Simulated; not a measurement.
## Single-point calculation of CuI

System: CuI (Imm2, 2 atoms in the cell).
Method: DFT r2SCAN, scalar-relativistic, plane waves, PAW, no spin polarisation.

The structure derives from an entry of the Crystallography Open Database. It belongs to a series of runs on one base structure; here: strain +0.0150 x Voigt [0, 0, 0, 0, 1, 0], atoms carried along. Figures and captions count atoms from 1; the log counts them from 0 in places.

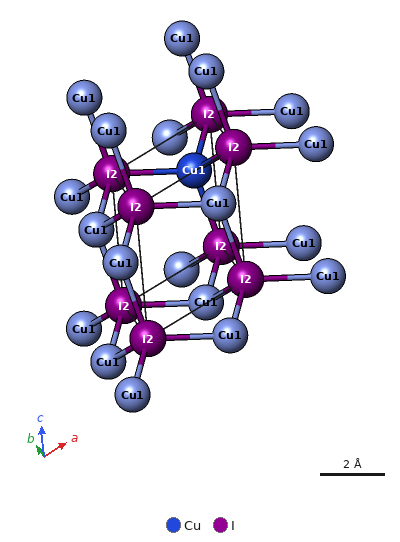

Figure 1. The input geometry (ball-and-stick view of the reduced cell, seen slightly off an axis; neighbours outside the cell are drawn fainter; atoms are numbered from 1 in the order of the input). An atom can appear more than once, as a periodic image. Near neighbours in the periodic cell (some may lie outside the picture): Cu has 4 I at 2.61 to 2.64 Å; I has 4 Cu at 2.61 to 2.64 Å.

## Input file
```yaml
crystal:
  lattice:
    - [0.02273625, 3.0315, 3.0315]
    - [3.05423625, 0.0, 3.05423625]
    - [3.0315, 3.0315, 0.02273625]
  atoms:
    - { symbol: Cu, position: [0.75, 0.75, 0.75] }
    - { symbol: I, position: [0.0, 0.0, 0.0] }
basis:
  ecutwfc: 500
kpoints:
  mp_grid: { grid: [8, 8, 8] }
hamiltonian:
  xc: r2scan
scf:
  occupations: { method: gaussian, width: 0.05 }
output:
  forces: true
  stress: true
  eigenvalues: true
```

Run as:
```bash
dft run input.yaml --threads 1 --pin off --max-ram 2560MiB --backend cpu --events-out ev --progress --plain --runs-dir out
```

## Output
```
Engine: dft, x86_64-unknown-linux-gnu
Pseudopotentials: kind: paw
Pseudopotential: Cu, paw, valence charge 19, recommended cutoff 500 eV (meta_gga), Cu.paw
Pseudopotential: I, paw, valence charge 17, recommended cutoff 500 eV (meta_gga), I.paw
Functional definition: r2SCAN
  parameter k0 = 0.174
  parameter k1 = 0.065
  parameter a1 = 4.9479
  exchange = r2scan_x(k0 = k0, k1 = k1, a1 = a1)
  correlation = r2scan_c
Crystal: 2 atoms, lattice volume = 55.716 Å³
Basis set: ecut = 500 eV, 1423 PW (Γ), exchange–correlation on 128×128×128 points (64 copies of the dense FFT grid, shifted against one another)
Bands: 22, of which v1, the nominal top of the filled ones, is band 18 counted from 1 (17 counted from 0)
Symmetry: 4 space group operations
Space group: Imm2 (ITA 44), of the structure as read, at distance tolerance 3.8e-5 Å
k-points: 95 of 512 (time reversal used)
Non-local potential: Cu, projectors of the file, l = 0: 3, l = 1: 2, l = 2: 3, l = 3: 1
Non-local potential: I, projectors of the file, l = 0: 2, l = 1: 2, l = 2: 2, l = 3: 2
PAW form: soft (Blöchl's): semilocal exchange-correlation on the pseudo side does not see the compensation charge
PAW frozen core: Cu, regenerated for the run's functional (the file was generated under x = pbe(κ = 0.804, μ = 0.2195149727645171), c = pbe(β = 0.06672455060314922))
PAW frozen core: I, regenerated for the run's functional (the file was generated under x = pbe(κ = 0.804, μ = 0.2195149727645171), c = pbe(β = 0.06672455060314922))
PAW one-centre angular grid: Cu, 590 points (default); XC on 160 Gauss nodes
PAW one-centre angular grid: I, 590 points (default); XC on 160 Gauss nodes
Initial density: superposition of atomic densities (neutral atoms: chi_scale 0, normalization atom), corrected by the library's trained network
Initial wavefunctions: pseudopotential atomic-orbital guess
Functional: x = r2scan, c = r2scan; τ floored in thin density (d = 2e-4 eV/Å³)
SCF iter   1: F=—  HF=-14159.669696 eV  |F-HF|=—  |Δ(HF+E_count)|=         —  Δρ=2.36e-2  dr2=1.83e-1  dr2_τ=1.04e-3  ethr=1.77e-3  ⟨swp⟩=6.1  Hψ=10288  notcnv=0
preconditioner: auto → none  [insulator: Δε(μ)=1.801 eV  Ē_g=9.648 eV  σ=0.050 eV  W_gap=1.00  n_scr=14 (ndim 8)  ℏωp=21.1 eV  f_vac=0.182  D(μ)=0.00/eV (n_scr^D=0)  ε∞_Penn≈5.8]
SCF iter   2: F=—  HF=-14159.713255 eV  |F-HF|=—  |Δ(HF+E_count)|=   4.36e-2  Δρ=2.75e-2  dr2=2.80e-1  dr2_τ=1.60e-3  ethr=5.07e-4  ⟨swp⟩=3.0  Hψ=5301  notcnv=0
SCF iter   3: F=—  HF=-14159.642841 eV  |F-HF|=—  |Δ(HF+E_count)|=   7.04e-2  Δρ=2.48e-3  dr2=3.47e-3  dr2_τ=5.46e-5  ethr=5.07e-4  ⟨swp⟩=2.0  Hψ=3655  notcnv=0
SCF iter   4: F=—  HF=-14159.641925 eV  |F-HF|=—  |Δ(HF+E_count)|=   9.16e-4  Δρ=2.17e-3  dr2=1.72e-3  dr2_τ=3.99e-6  ethr=9.63e-6  ⟨swp⟩=2.0  Hψ=3269  notcnv=0
SCF iter   5: F=—  HF=-14159.641598 eV  |F-HF|=—  |Δ(HF+E_count)|=   3.27e-4  Δρ=7.11e-4  dr2=1.94e-4  dr2_τ=3.60e-7  ethr=4.77e-6  ⟨swp⟩=2.0  Hψ=2491  notcnv=0
SCF iter   6: F=—  HF=-14159.641561 eV  |F-HF|=—  |Δ(HF+E_count)|=   3.69e-5  Δρ=3.17e-5  dr2=5.96e-7  dr2_τ=3.32e-8  ethr=5.38e-7  ⟨swp⟩=2.0  Hψ=2589  notcnv=0
SCF iter   7: F=—  HF=-14159.641562 eV  |F-HF|=—  |Δ(HF+E_count)|=   9.87e-7  Δρ=5.54e-6  dr2=1.73e-8  dr2_τ=4.88e-10  ethr=2.78e-10  ⟨swp⟩=7.8  Hψ=10519  notcnv=0
SCF iter   8: F=-14159.641562 eV  HF=-14159.641562 eV  |F-HF|=1.15e-9  |Δ(HF+E_count)|=   1.74e-9  Δρ=1.71e-6  dr2=1.63e-9  dr2_τ=5.86e-11  ethr=4.81e-11  ⟨swp⟩=2.9  Hψ=7428  notcnv=0
SCF 1 converged in 8 iterations: F = -14159.641562 eV  dr2 = 1.63e-9
  greatest PAW one-centre occupation: 1.000 electrons in one spin orbital (limit 2), on the Cu atom at site 0 (counted from 0), in its partial waves of l = 0
SCF converged after 8 iterations
Free energy (F): -14159.641562 eV
Harris-Foulkes:  -14159.641562 eV  (|F-HF|=1.15e-9)
Internal energy: -14159.641562 eV  (E = F + TS)
E sigma→0 (E₀):  -14159.641562 eV
Fermi energy:    8.783783 eV
--- Per-component energies (eV) ---
  E_band       = -906.596151
  E_kinetic    = 488.862870
  E_local      = -7636.718611  (includes V_loc(G=0)·N_el)
  E_nonlocal   = 321.458606
  E_hartree    = 3554.835192
  E_xc         = -201.820913
  E_vxc        = -259.768129  (∫ρ·V_xc dr)
  E_paw        = -6531.996314  (= ΣΔE_a)
  E_vpaw       = -946.645163  (= ΣTr[D̂ρ^β])
  E_aug_tail   = 0.000124  (compensation charges beyond the density's cutoff)
  E_vtau       = 16.543979  (kinetic-family band-sum trace: ∫τ·v_τ [+ j·A + Jᵃ·Aᵃ] dr)
  E_ewald      = -4154.034461
  E_core_change = -0.228055  (= ΣΔE_core)
  E_smearing   = -0.000000  (= −TS)
  E_closure    = 0.000000  (closes the sum)
  Σ components = -14159.641562   (vs F -14159.641562, Δ=0.00e0)
--- Forces (eV/Å), atoms counted from 1 ---
  atom   1  Cu     0.00000000     0.04633048     0.00000000
  atom   2  I      0.00000000    -0.04626983    -0.00000000
  max |Σ_I F_I| component: 6.06e-5 eV/Å
--- Stress (GPa, compression-positive) ---
       -0.810346       0.000000      -0.515532
        0.000000      -0.816538       0.000000
       -0.515532       0.000000      -0.810346
  P = ⅓ Tr σ = -0.8124 GPa (-8.124 kbar)
--- Band table (eV; the first three rows and the last of 95) ---
  k-point 0: bands = ["-107.2383", "-63.1123", "-63.1109", "-63.1094", "-38.7768", "-38.7766", "-38.7765", "-38.7688", "-38.7688", "-6.5587", "4.1648", "4.1662", "4.1691", "6.1360", "6.1363", "7.9497", "7.9672", "7.9885", "9.5790", "13.1426", "13.2346", "13.3239"]
  k-point 1: bands = ["-107.2383", "-63.1123", "-63.1109", "-63.1094", "-38.7767", "-38.7765", "-38.7764", "-38.7688", "-38.7688", "-6.4810", "3.8679", "4.1699", "4.1708", "6.1294", "6.1296", "7.4067", "7.8332", "7.8566", "10.2229", "13.1614", "13.3734", "13.4944"]
  k-point 2: bands = ["-107.2383", "-63.1123", "-63.1109", "-63.1094", "-38.7767", "-38.7764", "-38.7763", "-38.7688", "-38.7687", "-6.2815", "3.1489", "4.1765", "4.1790", "6.1254", "6.1267", "6.7336", "7.5756", "7.5957", "10.6406", "13.7206", "13.8011", "13.8811"]
  k-point 94: bands = ["-107.2383", "-63.1123", "-63.1109", "-63.1094", "-38.7770", "-38.7761", "-38.7757", "-38.7690", "-38.7684", "-5.7796", "2.1938", "4.0039", "4.0418", "6.1047", "6.2107", "6.2277", "6.4482", "6.5056", "10.8884", "11.1792", "17.7481", "18.3687"]
```

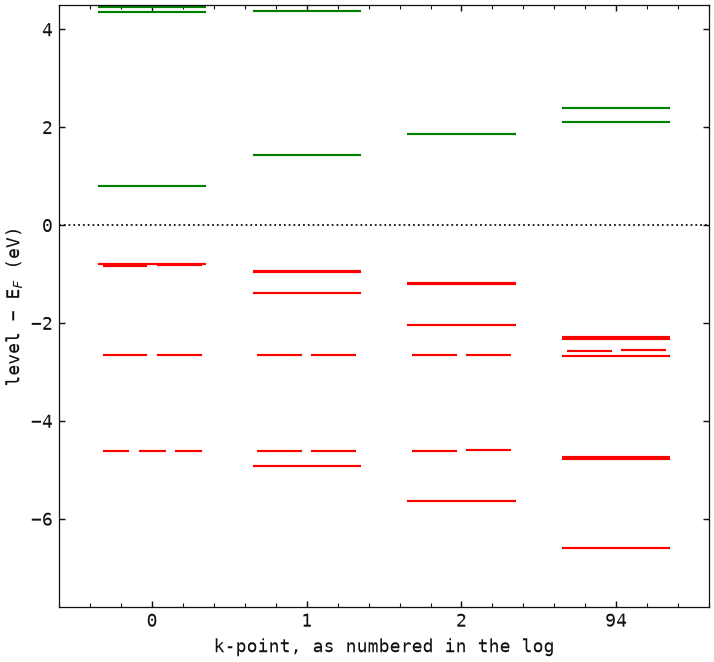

Figure 2. Kohn–Sham levels near the Fermi level (dotted) at the few k-points that the log prints; levels within 0.02 eV of each other stand side by side. Among these points the highest filled and lowest empty levels are 1.59 eV apart, which is the gap on the mesh.

## Results in brief

- outcome: converged
- space group (tolerance 0.01 Å): Imm2 (44)
- electrons treated: 36
- free energy: −14159.6416 eV
- Fermi energy: 8.784 eV
- gap on the k-point mesh: 1.59 eV
- pressure: −0.81 GPa
- largest force (length of the vector): 0.046 eV/Å
- hardware: 1 thread of Oxide Virtual Turin-like (Zen 5), 32 GiB of memory available, shared host
- wall time: 13 s
- peak memory: 0.61 GiB
